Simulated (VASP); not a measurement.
# Counting the atoms in a cell of Hg₄Pt

Hg₄Pt in the cubic space group Im3̄m, with a = 6.185 Å. This is the relaxed structure, by LDA in VASP.

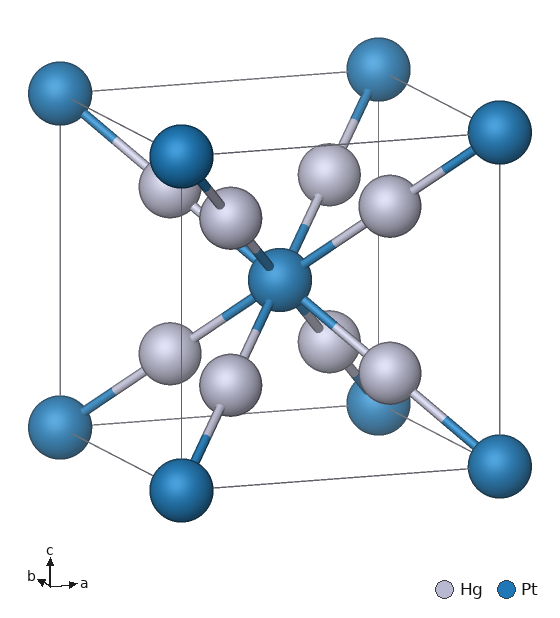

An atom on a face belongs half to this cell, one on an edge a quarter and one at a corner an eighth, since the neighbouring cells share it. That gives:

| element | place | drawn | share of each | atoms |
| --- | --- | --- | --- | --- |
| Hg | inside | 8 | 1 | 8 |
| Pt | at a corner | 8 | 1/8 | 1 |
| Pt | inside | 1 | 1 | 1 |

So the cell holds 8 Hg and 2 Pt, which is two formula units of Hg₄Pt.

Its volume is 236.62 Å³ and the atoms in it weigh 1994.90 u, so the density is 1994.90 × 1.6605 / 236.62 = 14.00 g/cm³.

The run (VASP, cell relaxation, LDA, Hg4Pt, 5 atoms, k-mesh 6×6×6, cutoff 520 eV) took 30 s on 2 MPI ranks of AMD EPYC 9R45 (Zen 5), shared host.
